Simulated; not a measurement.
# HgBr: single-point calculation

The run: single-point calculation of HgBr (4 atoms in the cell). Method and program: DFT r2SCAN, scalar-relativistic, plane waves, PAW, no spin polarisation.

The structure derives from an entry of the Crystallography Open Database. Figures and captions count atoms from 1; the log counts them from 0 in places.

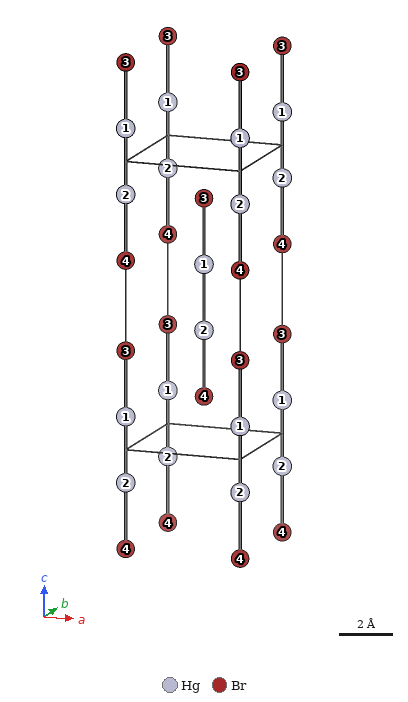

Fig. 1: The structure (ball-and-stick view of the cell 2 times as large as that of the calculation, set on its symmetry axes, seen slightly off an axis; atoms are numbered from 1 in the order of the input). Near neighbours in the crystal (not all of them lie inside the picture): Hg has 1 Br at 2.58 Å and 1 Hg at 2.58 Å; Br has 1 Hg at 2.58 Å.

**Input**
```yaml
crystal:
  lattice:
    - [-2.3159736163, 2.3159736163, 5.6275490494]
    - [2.3159736163, -2.3159736163, 5.6275490494]
    - [2.3159736163, 2.3159736163, -5.6275490494]
  atoms:
    - { symbol: Hg, position: [0.1145163821, 0.1145163821, 0.0] }
    - { symbol: Hg, position: [0.8854836179, 0.8854836179, 0.0] }
    - { symbol: Br, position: [0.343717377, 0.343717377, 0.0] }
    - { symbol: Br, position: [0.656282623, 0.656282623, 0.0] }
basis:
  ecutwfc: 500
  ecutrho_ratio: 4
kpoints:
  mp_grid: { grid: [10, 10, 10] }
hamiltonian:
  xc: r2scan
scf:
  occupations: { method: gaussian, width: 0.05 }
output:
  forces: true
  stress: true
  eigenvalues: true
  eigenstates:
    kpoints:
      - [0.142857143, -0.285714286, 0.285714286]
      - [0.138433959, -0.281291102, 0.29013747]
      - [0.147280327, -0.29013747, 0.281291102]
      - [0.147280327, -0.29013747, 0.29013747]
      - [0.138433959, -0.281291102, 0.281291102]
      - [0.15360497, -0.274966459, 0.274966459]
      - [0.132109316, -0.296462113, 0.296462113]
      - [0.142857143, -0.285714286, 0.291969612]
      - [0.142857143, -0.285714286, 0.279458959]
      - [0.147329341, -0.274986761, 0.281242088]
      - [0.138384945, -0.29644181, 0.290186484]
      - [0.153584667, -0.281242088, 0.281242088]
      - [0.132129618, -0.290186484, 0.290186484]
      - [0.149062404, -0.279509025, 0.284616478]
      - [0.136651882, -0.291919547, 0.286812094]
      - [0.285714286, 0.285714286, -0.285714286]
      - [0.281291102, 0.29013747, -0.281291102]
      - [0.29013747, 0.281291102, -0.29013747]
      - [0.29013747, 0.281291102, -0.281291102]
      - [0.281291102, 0.29013747, -0.29013747]
      - [0.296462113, 0.296462113, -0.296462113]
      - [0.274966459, 0.274966459, -0.274966459]
      - [0.285714286, 0.285714286, -0.279458959]
      - [0.285714286, 0.285714286, -0.291969612]
      - [0.290186484, 0.29644181, -0.290186484]
      - [0.281242088, 0.274986761, -0.281242088]
      - [0.29644181, 0.290186484, -0.290186484]
      - [0.274986761, 0.281242088, -0.281242088]
      - [0.291919547, 0.291919547, -0.286812094]
      - [0.279509025, 0.279509025, -0.284616478]
    de_dk: true
    e_range: [-1.724261854507, 1.747464156626]
```

Machine: 4 threads of AMD EPYC (Zen 3), 32 GiB of memory available, shared host.

Launch command:
```bash
dft run input.yaml --threads 4 --pin off --max-ram 9216MiB --backend cpu --events-out ev --progress --plain --runs-dir out
```

**The program's output**
```
Engine: dft, x86_64-unknown-linux-gnu
Pseudopotentials: kind: paw
Pseudopotential: Hg, paw, valence charge 20, recommended cutoff 500 eV (meta_gga), Hg.paw
Pseudopotential: Br, paw, valence charge 7, recommended cutoff 500 eV (meta_gga), Br.paw
Functional definition: r2SCAN
  parameter k0 = 0.174
  parameter k1 = 0.065
  parameter a1 = 4.9479
  exchange = r2scan_x(k0 = k0, k1 = k1, a1 = a1)
  correlation = r2scan_c
Crystal: 4 atoms, lattice volume = 120.739 Å³
Basis set: ecut = 500 eV, 3065 PW (Γ), exchange–correlation on 192×192×192 points (64 copies of the dense FFT grid, shifted against one another)
Bands: 33, of which v1, the nominal top of the filled ones, is band 27 counted from 1 (26 counted from 0)
Symmetry: 16 space group operations
Space group: I4/mmm (ITA 139), of the structure as read, at distance tolerance 4.9e-5 Å
k-points: 102 of 1000
Non-local potential: Hg, projectors of the file, l = 0: 3, l = 1: 2, l = 2: 2, l = 3: 1
Non-local potential: Br, projectors of the file, l = 0: 2, l = 1: 2, l = 2: 2
PAW form: soft (Blöchl's): semilocal exchange-correlation on the pseudo side does not see the compensation charge
PAW frozen core: Hg, regenerated for the run's functional (the file was generated under x = pbe(κ = 0.804, μ = 0.2195149727645171), c = pbe(β = 0.06672455060314922))
PAW frozen core: Br, regenerated for the run's functional (the file was generated under x = pbe(κ = 0.804, μ = 0.2195149727645171), c = pbe(β = 0.06672455060314922))
PAW one-centre angular grid: Hg, 590 points (default); XC on 160 Gauss nodes
PAW one-centre angular grid: Br, 302 points (default); XC on 160 Gauss nodes
Initial density: superposition of atomic densities (neutral atoms: chi_scale 0, normalization atom), corrected by the library's trained network
Initial wavefunctions: pseudopotential atomic-orbital guess
Functional: x = r2scan, c = r2scan; τ floored in thin density (d = 2e-4 eV/Å³)
SCF iter   1: F=—  HF=-33243.408725 eV  |F-HF|=—  |Δ(HF+E_count)|=         —  Δρ=6.35e-3  dr2=3.73e-2  dr2_τ=3.81e-2  ethr=1.77e-3  ⟨swp⟩=7.2  Hψ=15048  notcnv=0  defer=4
preconditioner: auto → Resta (q_TF=auto, 2.386 Å⁻¹)  ε∞=4.3  [insulator: Δε(μ)=2.242 eV  Ē_g=11.395 eV  σ=0.050 eV  W_gap=1.00  n_scr=32 (ndim 8)  ℏωp=20.8 eV  f_vac=0.083  D(μ)=0.00/eV (n_scr^D=0)  ε∞_Penn≈4.3]
SCF iter   2: F=—  HF=-33243.414396 eV  |F-HF|=—  |Δ(HF+E_count)|=   5.67e-3  Δρ=2.98e-3  dr2=6.49e-3  dr2_τ=1.36e-3  ethr=6.90e-5  ⟨swp⟩=2.0  Hψ=6533  notcnv=0  defer=165
SCF iter   3: F=—  HF=-33243.414880 eV  |F-HF|=—  |Δ(HF+E_count)|=   4.84e-4  Δρ=7.64e-4  dr2=5.61e-4  dr2_τ=3.54e-5  ethr=1.20e-5  ⟨swp⟩=2.4  Hψ=5182  notcnv=0  defer=165
SCF iter   4: F=—  HF=-33243.415001 eV  |F-HF|=—  |Δ(HF+E_count)|=   1.21e-4  Δρ=1.31e-4  dr2=1.57e-5  dr2_τ=3.57e-6  ethr=1.04e-6  ⟨swp⟩=2.0  Hψ=4971  notcnv=0  defer=165
SCF iter   5: F=—  HF=-33243.414998 eV  |F-HF|=—  |Δ(HF+E_count)|=   2.56e-6  Δρ=3.42e-5  dr2=1.30e-6  dr2_τ=9.86e-8  ethr=2.92e-8  ⟨swp⟩=2.3  Hψ=4912  notcnv=0  defer=165
SCF iter   6: F=—  HF=-33243.415087 eV  |F-HF|=—  |Δ(HF+E_count)|=   8.90e-5  Δρ=5.03e-6  dr2=4.53e-8  dr2_τ=2.63e-9  ethr=2.40e-9  ⟨swp⟩=2.0  Hψ=5138  notcnv=0  defer=165
SCF iter   7: F=—  HF=-33243.415087 eV  |F-HF|=—  |Δ(HF+E_count)|=   3.48e-8  Δρ=1.14e-6  dr2=1.87e-9  dr2_τ=1.60e-10  ethr=8.40e-11  ⟨swp⟩=2.0  Hψ=5139  notcnv=0  defer=165
SCF iter   8: F=—  HF=-33243.415087 eV  |F-HF|=—  |Δ(HF+E_count)|=   1.76e-9  Δρ=2.12e-7  dr2=6.00e-11  dr2_τ=5.05e-12  ethr=3.47e-12  ⟨swp⟩=2.0  Hψ=5139  notcnv=0  defer=165
SCF iter   9: F=-33243.415087 eV  HF=-33243.415087 eV  |F-HF|=0.00e0  |Δ(HF+E_count)|=  7.28e-11  Δρ=5.34e-8  dr2=3.14e-12  dr2_τ=3.45e-13  ethr=1.00e-12  ⟨swp⟩=11.5  Hψ=19362  notcnv=0
SCF 1 converged in 9 iterations: F = -33243.415087 eV  dr2 = 3.14e-12
  greatest PAW one-centre occupation: 1.001 electrons in one spin orbital (limit 2), on the Hg atom at site 1 (counted from 0), in its partial waves of l = 0
NSCF: frozen V_eff on 30 k-points
SCF converged after 9 iterations
Free energy (F): -33243.415087 eV
Harris-Foulkes:  -33243.415087 eV  (|F-HF|=0.00e0)
Internal energy: -33243.415087 eV  (E = F + TS)
E sigma→0 (E₀):  -33243.415087 eV
Fermi energy:    6.797163 eV
--- Per-component energies (eV) ---
  E_band       = -1117.857541
  E_kinetic    = 1474.785003
  E_local      = -7582.459633  (includes V_loc(G=0)·N_el)
  E_nonlocal   = 289.746593
  E_hartree    = 3199.492923
  E_xc         = -916.078435
  E_vxc        = -805.986777  (∫ρ·V_xc dr)
  E_paw        = -24484.657513  (= ΣΔE_a)
  E_vpaw       = -944.368120  (= ΣTr[D̂ρ^β])
  E_aug_tail   = 0.000770  (compensation charges beyond the density's cutoff)
  E_vtau       = 51.438880  (kinetic-family band-sum trace: ∫τ·v_τ [+ j·A + Jᵃ·Aᵃ] dr)
  E_ewald      = -5223.630552
  E_core_change = -0.614243  (= ΣΔE_core)
  E_smearing   = -0.000000  (= −TS)
  E_closure    = 0.000000  (closes the sum)
  Σ components = -33243.415087   (vs F -33243.415087, Δ=0.00e0)
--- Forces (eV/Å), atoms counted from 1 ---
  atom   1  Hg     0.00000000    -0.00000000    -0.00105002
  atom   2  Hg     0.00000000    -0.00000000     0.00105002
  atom   3  Br     0.00000000    -0.00000000     0.00427391
  atom   4  Br    -0.00000000     0.00000000    -0.00427391
  max |Σ_I F_I| component: 1.73e-17 eV/Å
--- Stress (GPa, compression-positive) ---
        0.845867       0.000000      -0.000000
        0.000000       0.845867      -0.000000
        0.000000      -0.000000       0.883219
  P = ⅓ Tr σ = 0.8583 GPa (8.583 kbar)
--- Band table (eV; the first three rows and the last of 102) ---
  k-point 0: bands = ["-110.0427", "-110.0344", "-58.0656", "-57.9047", "-57.8465", "-57.8465", "-57.8321", "-57.8321", "-9.0159", "-8.4274", "-1.5770", "-0.4408", "-0.4408", "0.1366", "0.1751", "0.3035", "0.4081", "0.4486", "0.4486", "0.7974", "2.6470", "2.8408", "2.8632", "3.8844", "3.8844", "4.3853", "4.3853", "9.0207", "12.0143", "12.0143", "13.0637", "13.1190", "14.1542"]
  k-point 1: bands = ["-110.0427", "-110.0344", "-58.0656", "-57.9047", "-57.8466", "-57.8465", "-57.8321", "-57.8321", "-8.9877", "-8.4380", "-1.5726", "-0.4625", "-0.4436", "0.1459", "0.1493", "0.3000", "0.3364", "0.4501", "0.5148", "0.7692", "2.4066", "2.6687", "2.8631", "3.8243", "4.2617", "4.3541", "4.8144", "9.0871", "11.1205", "11.6507", "13.1995", "13.5135", "14.7630"]
  k-point 2: bands = ["-110.0427", "-110.0344", "-58.0656", "-57.9048", "-57.8466", "-57.8466", "-57.8321", "-57.8321", "-8.9152", "-8.4684", "-1.5626", "-0.5174", "-0.4502", "0.1034", "0.1727", "0.2782", "0.2953", "0.4515", "0.5831", "0.7172", "2.0321", "2.5161", "3.0583", "3.6669", "4.2593", "4.8422", "5.1766", "9.2705", "10.4731", "11.1563", "13.2095", "13.3724", "13.4628"]
  k-point 101: bands = ["-110.0427", "-110.0344", "-58.0655", "-57.9048", "-57.8466", "-57.8466", "-57.8320", "-57.8320", "-8.8354", "-8.6081", "-1.5519", "-0.5487", "-0.5487", "0.0891", "0.2187", "0.2670", "0.3522", "0.3629", "0.6904", "0.6904", "1.6878", "3.2717", "3.4191", "3.4191", "4.6367", "4.6367", "5.0169", "8.3860", "11.5214", "12.5636", "13.4219", "13.4219", "14.9449"]
```

**Key numbers**

```json
{"quantity": "outcome", "value": "converged"}
{"quantity": "space group (tolerance 0.01 Å)", "value": "I4/mmm (139)"}
{"quantity": "electrons treated", "value": "54"}
{"quantity": "free energy", "value": "−33243.4151 eV"}
{"quantity": "Fermi energy", "value": "6.797 eV"}
{"quantity": "gap on the k-point mesh", "value": "2.27 eV"}
{"quantity": "pressure", "value": "0.86 GPa"}
{"quantity": "largest force (length of the vector)", "value": "0.004 eV/Å"}
{"quantity": "wall time", "value": "22 s (CPU time 80 s)"}
{"quantity": "peak memory", "value": "1.2 GiB"}
```

**Notes**

Spin–orbit coupling is left out, which matters for Hg.
